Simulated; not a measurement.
# Al2O3: geometry relaxation (part 1 of 2)

The run: geometry relaxation of Al2O3 (Pmn2₁, 10 atoms in the cell). Method and program: DFT, PBE, plane-wave PAW, default files, scalar-relativistic, frozen cores, no spin polarisation.

Its volume is 1.04 times that of the source entry. It belongs to a series of runs on one base structure; here: volume scaled by 1.04, ions relaxed. Figures and captions count atoms from 1; the log counts them from 0 in places.

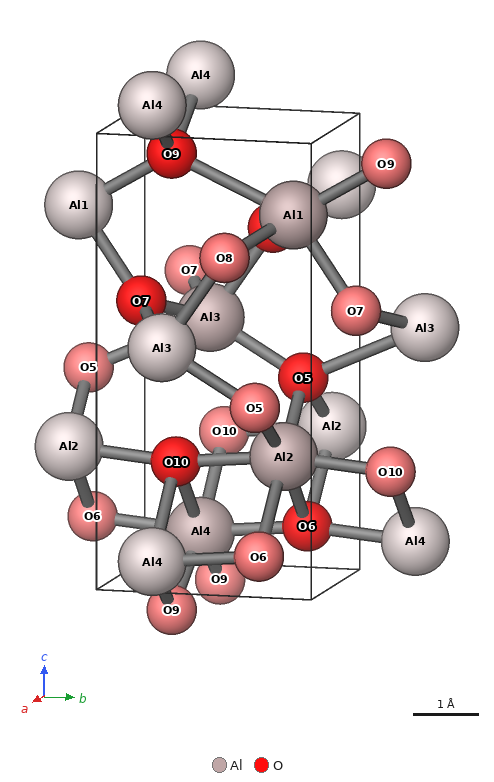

*The input geometry (ball-and-stick view of the cell of the calculation, seen slightly off an axis; neighbours outside the cell are drawn fainter; atoms are numbered from 1 in the order of the input).*

Input file:
```yaml
crystal:
  lattice:
    - [2.826208157, 0.0, 0.0]
    - [0.0, 3.4456538164, 0.0]
    - [0.0, 0.0, 7.1693185733]
  atoms:
    - { symbol: Al, position: [0.7431737629, 0.8589815844, 0.8232046865] }
    - { symbol: Al, position: [0.7431297378, 0.8144002441, 0.2928108776] }
    - { symbol: Al, position: [0.2431738738, 0.3589852027, 0.5544747863] }
    - { symbol: Al, position: [0.2431293815, 0.3144074238, 0.0848504163] }
    - { symbol: O, position: [0.2431348661, 0.7924506357, 0.4322075961] }
    - { symbol: O, position: [0.2430905455, 0.8114149397, 0.1068690667] }
    - { symbol: O, position: [0.7431743534, 0.1510764201, 0.6198955929] }
    - { symbol: O, position: [0.243169704, 0.6510957635, 0.7577627618] }
    - { symbol: O, position: [0.7431315997, 0.2924769076, 0.945446643] }
    - { symbol: O, position: [-0.2569078246, 0.3114108784, 0.2707775728] }
kpoints:
  mp_grid: { grid: [11, 9, 5] }
scf:
  occupations: { method: fermi_dirac, width: 0.02 }
hamiltonian:
  xc: pbe
  pseudopotentials: { kind: paw, frozen_core: stored }
output:
  forces: true
  stress: true
  populations: true
  efg: { quadrupole_moments_barn: { Al: 0.1466, O: -0.02558 } }
  write_density: true
  write_potential: true
  elf: true
  volumetric_format: npy
relax:
  f_tol: 0.02
  max_steps: 60
```

Machine: 4 threads of Intel Xeon @ 2.50GHz (Skylake/Cascade Lake), 64 GiB of memory available, shared host.

Launch command:
```bash
dft run input.yaml --threads 4 --pin off --max-ram 8192MiB --backend cpu --events-out ev --progress --plain --runs-dir out
```

Log:
```
Warning: at least one further symmetry operation maps every atom of the structure, as the run holds it, onto an atom to within 2.71e-5 (fractional), and is not used: no operation is sought that the atoms, as the run holds them, miss by more than 2.00e-5, twice crystal.symmetry.tolerance (1.0e-5). The run uses 1 unitary operations. The run imposes no operation that its atoms and lattice do not hold. Figures that only the operations left out would make equal are not made equal, and some can differ by far more than the structure misses those operations by: interpolated phonon frequencies and what the tetrahedron methods give by atom among them (crystal.symmetry.tolerance lists what is known). If the more symmetric structure is meant (of a frozen-density pass: in the run whose state it reads), write the positions to more decimals or symmetrise them. If the atoms are displaced on purpose, the operation is rightly left out
Warning: output.stress: scf.convergence.dr2_threshold = 1e-7 eV (the SCF's general default) is looser than the 1e-9 eV advised for a printed stress (1e-10 eV for each atom of the cell: 10). What an SCF threshold leaves in a stress goes as its square root, and in the free energy as the threshold itself, and one threshold admits the most on a small cell: of the crystals measured, under no hybrid functional and no lock of the moments, on runs that ended without the residual-converged pass, on stresses that held no estimate of that error, the worst erred by over 100 MPa in a component at 1e-7 eV an atom and by under 5 at 1e-10. Every solve of this run answers to scf.convergence.dr2_threshold, and the tensor of one is reported: a single SCF on the reported geometry and on this run's grids (its basis.xc_grid and basis.ecutrho_ratio typed), with scf.convergence.dr2_threshold at 1e-9 eV or tighter, prints it and tightens no other solve. Else set scf.convergence.dr2_threshold to 1e-9 eV or tighter. The threshold is an SCF's pass mark: one that does not reach it within its budget of iterations ends unconverged, or closes short of it on a stop that the run arms, and scf.convergence.dr2_threshold's page says what that costs each kind of run
Engine: dft, x86_64-unknown-linux-gnu
Pseudopotentials: kind: paw
Pseudopotential: Al, paw, valence charge 3, recommended cutoff 420 eV (normal), Al.paw
Pseudopotential: O, paw, valence charge 6, recommended cutoff 420 eV (normal), O.paw
Functional definition: PBE
  parameter kappa = 0.804
  parameter beta = 0.06672455060314922
  exchange = pbe_x(kappa = kappa, mu = beta*pi^2/3)
  correlation = pbe_c(beta = beta)
Crystal: 10 atoms, lattice volume = 69.816 Å³
Basis set: ecut = 420 eV, 1377 PW (Γ), exchange–correlation on 40×48×96 points (8 copies of the dense FFT grid, shifted against one another)
Bands: 34, of which v1, the nominal top of the filled ones, is band 24 counted from 1 (23 counted from 0)
Symmetry: 1 space group operations
Space group: P1 (ITA 1), of the structure as read, at distance tolerance 4.1e-5 Å
k-points: 248 of 495 (time reversal used)
Non-local potential: Al, projectors of the file, l = 0: 2, l = 1: 2, l = 2: 1
Non-local potential: O, projectors of the file, l = 0: 2, l = 1: 2, l = 2: 1
PAW form: soft (Blöchl's): semilocal exchange-correlation on the pseudo side does not see the compensation charge
PAW one-centre angular grid: Al, 110 points (default); XC on 64 Gauss nodes
PAW one-centre angular grid: O, 110 points (default); XC on 64 Gauss nodes
Initial density: superposition of atomic densities (neutral atoms: chi_scale 0, normalization atom), corrected by the library's trained network
Initial wavefunctions: pseudopotential atomic-orbital guess
Functional: x = pbe(κ = 0.804, μ = 0.2195149727645171), c = pbe(β = 0.06672455060314922)
SCF iter   1: F=—  HF=-5562.045627 eV  |F-HF|=—  |Δ(HF+E_count)|=         —  Δρ=5.96e-3  dr2=4.57e-2  ethr=1.77e-3  ⟨swp⟩=8.2  Hψ=47702  notcnv=0  defer=15
preconditioner: auto → Resta (q_TF=auto, 2.563 Å⁻¹)  ε∞=3.7  [insulator: Δε(μ)=5.514 eV  Ē_g=18.867 eV  σ=0.020 eV  W_gap=1.00  n_scr=20 (ndim 8)  ℏωp=30.8 eV  f_vac=0.000  D(μ)=0.00/eV (n_scr^D=0)  ε∞_Penn≈3.7]
SCF iter   2: F=—  HF=-5562.034346 eV  |F-HF|=—  |Δ(HF+E_count)|=   1.13e-2  Δρ=2.43e-3  dr2=9.85e-3  ethr=9.52e-5  ⟨swp⟩=2.8  Hψ=15405  notcnv=0  defer=1241
SCF iter   3: F=—  HF=-5562.031860 eV  |F-HF|=—  |Δ(HF+E_count)|=   2.49e-3  Δρ=8.57e-4  dr2=1.44e-3  ethr=2.05e-5  ⟨swp⟩=2.4  Hψ=11565  notcnv=0  defer=1241
SCF iter   4: F=—  HF=-5562.031435 eV  |F-HF|=—  |Δ(HF+E_count)|=   4.25e-4  Δρ=3.16e-4  dr2=4.22e-5  ethr=2.99e-6  ⟨swp⟩=2.2  Hψ=12208  notcnv=0  defer=1241
SCF iter   5: F=—  HF=-5562.031437 eV  |F-HF|=—  |Δ(HF+E_count)|=   1.53e-6  Δρ=1.11e-4  dr2=5.51e-6  ethr=8.79e-8  ⟨swp⟩=2.1  Hψ=12228  notcnv=0  defer=1241
SCF iter   6: F=-5562.031435 eV  HF=-5562.031435 eV  |F-HF|=6.08e-9  |Δ(HF+E_count)|=   1.45e-6  Δρ=2.42e-5  dr2=2.43e-7  ethr=1.15e-8  ⟨swp⟩=10.0  Hψ=54487  notcnv=0
SCF 1 converged in 6 iterations: F = -5562.031435 eV  dr2 = 2.43e-7
  Residual-converged pass: ⟨swp⟩=1.0  Hψ=9424  notcnv=0  max |occ|·‖R‖ = 7.0e-9 eV (tolerance 1.0e-8 eV)  dr2=2.43e-7  dr2_onsite=3.12e-8  max |Δocc| = 0.0e0
  greatest PAW one-centre occupation: 0.876 electrons in one spin orbital (limit 2), on the O atom at site 7 (counted from 0), in its partial waves of l = 0
relax step   1: F+E_penalty+E_count = -5562.03143530 eV  Δ(F+E_penalty+E_count) = +0.000e0 eV  max|allowed force component| = 3.416e-1 eV/Å  Δτ_max = 0.0000 Å  (6 SCF iters, dr2 threshold 1.00e-5 eV, accepted)
Initial density: handed on by an earlier stage of this run
Initial wavefunctions: those handed on with the density
iter 1 solved again at ethr=2.47e-6 eV; its pass at ethr=3.10e-3 eV (dr2=1.18e-3 eV) is discarded
SCF iter   1: F=—  HF=-5562.039249 eV  |F-HF|=—  |Δ(HF+E_count)|=         —  Δρ=1.33e-3  dr2=1.21e-3  ethr=2.47e-6  ⟨swp⟩=2.2  Hψ=25748  notcnv=0  defer=1190
preconditioner: auto → Resta (q_TF=auto, 2.563 Å⁻¹)  ε∞=3.7  [insulator: Δε(μ)=5.479 eV  Ē_g=18.868 eV  σ=0.020 eV  W_gap=1.00  n_scr=20 (ndim 8)  ℏωp=30.8 eV  f_vac=0.000  D(μ)=0.00/eV (n_scr^D=0)  ε∞_Penn≈3.7]
SCF iter   2: F=—  HF=-5562.038663 eV  |F-HF|=—  |Δ(HF+E_count)|=   5.86e-4  Δρ=6.55e-4  dr2=3.15e-4  ethr=2.47e-6  ⟨swp⟩=2.0  Hψ=11672  notcnv=0  defer=1190
SCF iter   3: F=—  HF=-5562.038547 eV  |F-HF|=—  |Δ(HF+E_count)|=   1.16e-4  Δρ=1.21e-4  dr2=8.40e-6  ethr=6.57e-7  ⟨swp⟩=2.0  Hψ=11569  notcnv=0  defer=1190
SCF iter   4: F=-5562.038546 eV  HF=-5562.038546 eV  |F-HF|=3.74e-7  |Δ(HF+E_count)|=   1.41e-6  Δρ=4.95e-5  dr2=1.01e-6  ethr=1.52e-8  ⟨swp⟩=9.9  Hψ=54083  notcnv=0
SCF 2 converged in 4 iterations: F = -5562.038546 eV  dr2 = 1.01e-6
  Residual-converged pass: ⟨swp⟩=1.0  Hψ=9426  notcnv=0  max |occ|·‖R‖ = 7.0e-9 eV (tolerance 1.0e-8 eV)  dr2=1.01e-6  dr2_onsite=5.25e-8  max |Δocc| = 0.0e0
relax step   2: F+E_penalty+E_count = -5562.03854562 eV  Δ(F+E_penalty+E_count) = -7.110e-3 eV  max|allowed force component| = 2.322e-1 eV/Å  Δτ_max = 0.0068 Å  (4 SCF iters, dr2 threshold 7.30e-6 eV, accepted)
SCF iter   1: F=—  HF=-5562.050021 eV  |F-HF|=—  |Δ(HF+E_count)|=         —  Δρ=4.44e-3  dr2=1.80e-2  ethr=3.48e-4  ⟨swp⟩=4.1  Hψ=21291  notcnv=0  defer=1371
preconditioner: auto → Resta (q_TF=auto, 2.563 Å⁻¹)  ε∞=3.6  [insulator: Δε(μ)=5.603 eV  Ē_g=18.925 eV  σ=0.020 eV  W_gap=1.00  n_scr=20 (ndim 8)  ℏωp=30.8 eV  f_vac=0.000  D(μ)=0.00/eV (n_scr^D=0)  ε∞_Penn≈3.6]
SCF iter   2: F=—  HF=-5562.044756 eV  |F-HF|=—  |Δ(HF+E_count)|=   5.26e-3  Δρ=2.28e-3  dr2=4.75e-3  ethr=3.75e-5  ⟨swp⟩=2.0  Hψ=11563  notcnv=0  defer=1386
SCF iter   3: F=—  HF=-5562.043045 eV  |F-HF|=—  |Δ(HF+E_count)|=   1.71e-3  Δρ=8.02e-4  dr2=5.39e-4  ethr=9.90e-6  ⟨swp⟩=2.0  Hψ=11936  notcnv=0  defer=1386
SCF iter   4: F=—  HF=-5562.042673 eV  |F-HF|=—  |Δ(HF+E_count)|=   3.72e-4  Δρ=2.40e-4  dr2=3.40e-5  ethr=1.12e-6  ⟨swp⟩=2.7  Hψ=11929  notcnv=0  defer=1386
SCF iter   5: F=—  HF=-5562.042666 eV  |F-HF|=—  |Δ(HF+E_count)|=   6.65e-6  Δρ=9.32e-5  dr2=3.46e-6  ethr=7.08e-8  ⟨swp⟩=2.7  Hψ=12354  notcnv=0  defer=1386
SCF iter   6: F=-5562.042665 eV  HF=-5562.042665 eV  |F-HF|=5.44e-8  |Δ(HF+E_count)|=   7.54e-7  Δρ=3.00e-5  dr2=2.95e-7  ethr=7.02e-9  ⟨swp⟩=9.8  Hψ=54116  notcnv=0
SCF 3 converged in 6 iterations: F = -5562.042665 eV  dr2 = 2.95e-7
relax step   3: F+E_penalty+E_count = -5562.04266539 eV  Δ(F+E_penalty+E_count) = -4.120e-3 eV  max|allowed force component| = 1.550e-1 eV/Å  Δτ_max = 0.0274 Å  (6 SCF iters, dr2 threshold 3.37e-6 eV, accepted)
SCF iter   1: F=—  HF=-5562.048332 eV  |F-HF|=—  |Δ(HF+E_count)|=         —  Δρ=2.14e-3  dr2=3.58e-3  ethr=7.80e-5  ⟨swp⟩=3.2  Hψ=20227  notcnv=0  defer=1377
preconditioner: auto → Resta (q_TF=auto, 2.563 Å⁻¹)  ε∞=3.6  [insulator: Δε(μ)=5.622 eV  Ē_g=18.928 eV  σ=0.020 eV  W_gap=1.00  n_scr=20 (ndim 8)  ℏωp=30.8 eV  f_vac=0.000  D(μ)=0.00/eV (n_scr^D=0)  ε∞_Penn≈3.6]
SCF iter   2: F=—  HF=-5562.047036 eV  |F-HF|=—  |Δ(HF+E_count)|=   1.30e-3  Δρ=1.01e-3  dr2=8.42e-4  ethr=7.45e-6  ⟨swp⟩=2.2  Hψ=11862  notcnv=0  defer=1375
SCF iter   3: F=—  HF=-5562.046734 eV  |F-HF|=—  |Δ(HF+E_count)|=   3.02e-4  Δρ=3.33e-4  dr2=9.71e-5  ethr=1.75e-6  ⟨swp⟩=2.0  Hψ=10636  notcnv=0  defer=1375
SCF iter   4: F=—  HF=-5562.046706 eV  |F-HF|=—  |Δ(HF+E_count)|=   2.84e-5  Δρ=1.05e-4  dr2=5.90e-6  ethr=2.23e-8  ⟨swp⟩=9.0  Hψ=58874  notcnv=0
SCF iter   5: F=-5562.046704 eV  HF=-5562.046705 eV  |F-HF|=4.46e-7  |Δ(HF+E_count)|=   1.04e-6  Δρ=3.90e-5  dr2=6.36e-7  ethr=1.23e-8  ⟨swp⟩=9.9  Hψ=53492  notcnv=0
SCF 4 converged in 5 iterations: F = -5562.046704 eV  dr2 = 6.36e-7
relax step   4: F+E_penalty+E_count = -5562.04670420 eV  Δ(F+E_penalty+E_count) = -4.039e-3 eV  max|allowed force component| = 1.645e-2 eV/Å  Δτ_max = 0.0142 Å  (5 SCF iters, dr2 threshold 1.07e-5 eV, accepted)
iter 1 solved again at ethr=9.47e-10 eV; its pass at ethr=3.10e-3 eV (dr2=4.55e-7 eV) is discarded
SCF iter   1: F=—  HF=-5562.046948 eV  |F-HF|=—  |Δ(HF+E_count)|=         —  Δρ=3.37e-5  dr2=4.28e-7  ethr=9.47e-10  ⟨swp⟩=1.4  Hψ=23077  notcnv=0  defer=1359
preconditioner: auto → Resta (q_TF=auto, 2.563 Å⁻¹)  ε∞=3.6  [insulator: Δε(μ)=5.608 eV  Ē_g=18.924 eV  σ=0.020 eV  W_gap=1.00  n_scr=20 (ndim 8)  ℏωp=30.8 eV  f_vac=0.000  D(μ)=0.00/eV (n_scr^D=0)  ε∞_Penn≈3.6]
SCF iter   2: F=—  HF=-5562.046705 eV  |F-HF|=—  |Δ(HF+E_count)|=   2.43e-4  Δρ=1.71e-5  dr2=1.02e-7  ethr=8.91e-10  ⟨swp⟩=2.3  Hψ=13215  notcnv=0  defer=1359
SCF iter   3: F=-5562.046705 eV  HF=-5562.046705 eV  |F-HF|=4.31e-9  |Δ(HF+E_count)|=   3.91e-9  Δρ=6.17e-6  dr2=1.65e-8  ethr=2.08e-10  ⟨swp⟩=8.1  Hψ=45869  notcnv=0
SCF 5 converged in 3 iterations: F = -5562.046705 eV  dr2 = 1.65e-8
relax step   5: F+E_penalty+E_count = -5562.04670450 eV  Δ(F+E_penalty+E_count) = -3.071e-7 eV  max|allowed force component| = 1.670e-2 eV/Å  Δτ_max = 0.0000 Å  (3 SCF iters, accepted)
```

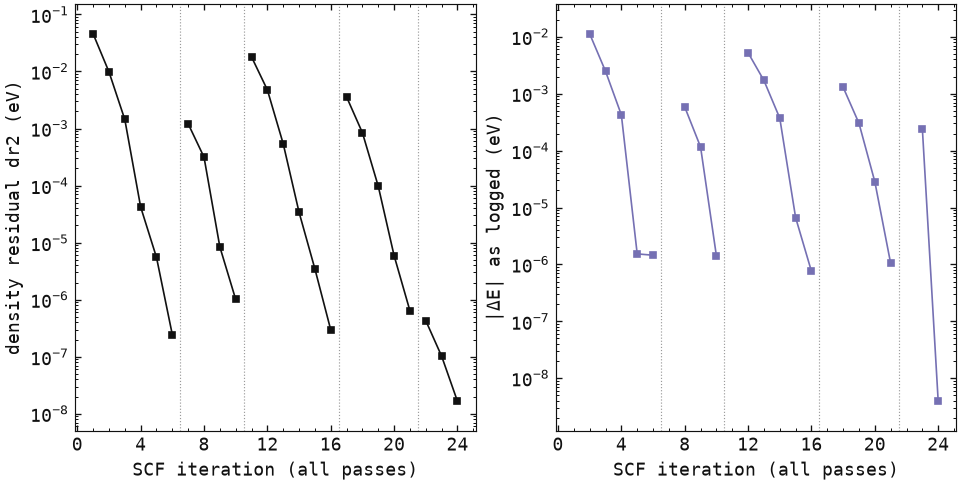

*Convergence of the self-consistent field: density residual dr2 and size of the energy change against the SCF iteration. The dotted lines part the SCF passes of the relaxation: geometry steps, rejected trials and re-solves on a re-selected basis.*

The 5 passes take 3 to 6 iterations each, 24 in all.

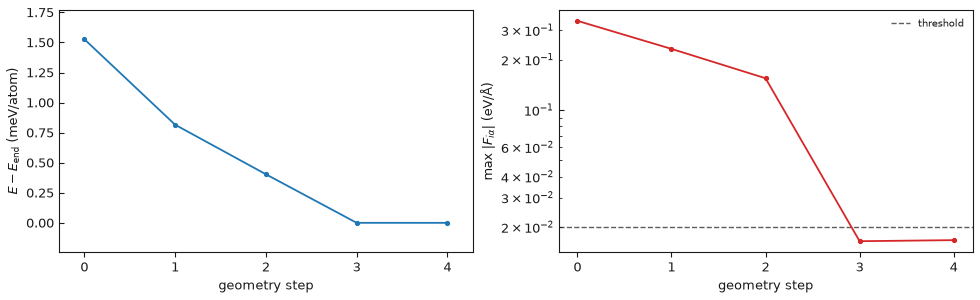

*Progress of the relaxation, step by step (the first geometry is step 0 here and step 1 in the log).*

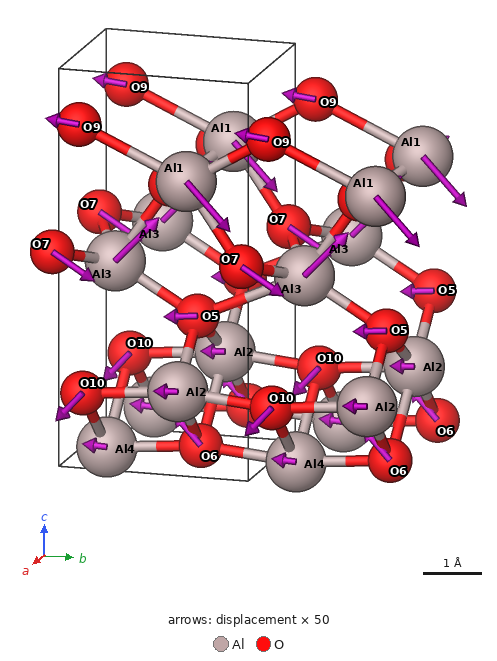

*The starting structure with the displacements as pink arrows, magnified 50 times (ball-and-stick view of the cell of the calculation, repeated 2 × 2 × 1, seen slightly off an axis).*

The largest moves, 0.024 Å, are those of Al1 and Al3. By element the largest moves are Al 0.024 Å, O 0.018 Å. The cell doesn't change. Distances before and after: Al1–O9 2.140 → 2.173 Å, Al2–O6 1.943 → 1.935 Å, Al1–O8 1.652 → 1.645 Å, Al1–O7 1.771 → 1.765 Å. The space group stays Pmn2_1 (No. 31). The energy falls by 1.5 meV per atom in 4 geometry steps. Largest force component: 0.34 eV/Å at the start, 0.017 eV/Å at the end. (Atoms are counted from 1 in the order of the input.)

```
NSCF: frozen V_eff on 248 k-points
the band table was solved once a step of the walk had ended and its energy, with any forces and stress, was formed, with the checks that follow a solve (47787 applications of the Hamiltonian). They found nothing against the state; the energy, forces and stress were not computed again (output.eigenvalues in the input reference)
SCF converged after 3 iterations
Free energy (F): -5562.046705 eV
Harris-Foulkes:  -5562.046705 eV  (|F-HF|=4.31e-9)
Internal energy: -5562.046705 eV  (E = F + TS)
E sigma→0 (E₀):  -5562.046705 eV
Fermi energy:    15.039703 eV
--- Per-component energies (eV) ---
  E_band       = 184.199544
  E_kinetic    = 1235.057551
  E_local      = -1788.411562  (includes V_loc(G=0)·N_el)
  E_nonlocal   = 336.709171
  E_hartree    = 678.996876
  E_xc         = -625.952585
  E_vxc        = -713.079471  (∫ρ·V_xc dr)
  E_paw        = -2831.865997  (= ΣΔE_a)
  E_vpaw       = -244.087597  (= ΣTr[D̂ρ^β])
  E_aug_tail   = 0.015740  (compensation charges beyond the density's cutoff)
  E_ewald      = -2566.595898
  E_smearing   = -0.000000  (= −TS)
  E_closure    = -0.000000  (closes the sum)
  Σ components = -5562.046705   (vs F -5562.046705, Δ=0.00e0)
--- Forces (eV/Å), atoms counted from 1 ---
  atom   1  Al    -0.00099164     0.00132868    -0.00328111
  atom   2  Al    -0.00029053     0.00353180     0.01209711
  atom   3  Al     0.00095008     0.00112459     0.00367877
  atom   4  Al     0.00016493     0.00038650    -0.01228592
  atom   5  O      0.00042162    -0.00433343     0.00479430
  atom   6  O      0.00006670     0.00050413    -0.01652752
  atom   7  O     -0.00113094     0.00342130     0.00962087
  atom   8  O      0.00112959     0.00315519    -0.00988274
  atom   9  O     -0.00034737    -0.00548606    -0.00491307
  atom  10  O      0.00002575    -0.00387210     0.01669713
  max |Σ_I F_I| component: 2.39e-4 eV/Å
--- Stress (GPa, compression-positive) ---
       96.609426      -0.000457      -0.001034
       -0.000457      87.360086       0.000853
       -0.001034       0.000853      99.362258
  P = ⅓ Tr σ = 94.4439 GPa (944.439 kbar)
```

Timing: the run behind this (10 atoms in its input) took 48 s (wall time) on 4 threads of Intel Xeon Platinum 8259CL (Skylake/Cascade Lake). The machine was shared with other jobs. The program was a development build.
